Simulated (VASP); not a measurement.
# Electronic density of states of LaN

LaN, hexagonal, space group P6₃mc (No. 186), a = 4.136 Å and c = 5.923 Å. An r²SCAN calculation by VASP (6 × 6 × 4 k-points). The cell is a computed one from the Materials Project. Zero is the top of the valence band.

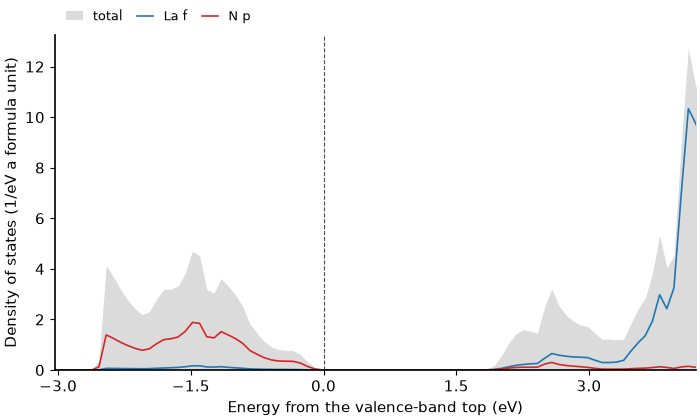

On the mesh of the run the filled and the empty states are 1.47 eV apart. From about −2.5 eV up to zero the filled states follow one another without a break and hold 6 electrons a formula unit; taken together they are mainly N p (about 40 %). The run's other 10 electrons a formula unit lie deeper. r²SCAN as a rule gives too small a gap, so the measured one is probably larger. Just above the gap the states are so sparse that the curve seems empty up to about 1.9 eV. The curves by orbital and the shares of the total count only what lies inside spheres round the atoms; the rest lies between them. This is not the usual form of LaN, which has the space group Fm3̄m.

The run (VASP, SCF and DOS, r2SCAN, LaN, 4 atoms, k-mesh 6×6×4, cutoff 520 eV) took 34 s on 4 MPI ranks of Intel Xeon 6975P-C (Granite Rapids), shared host.
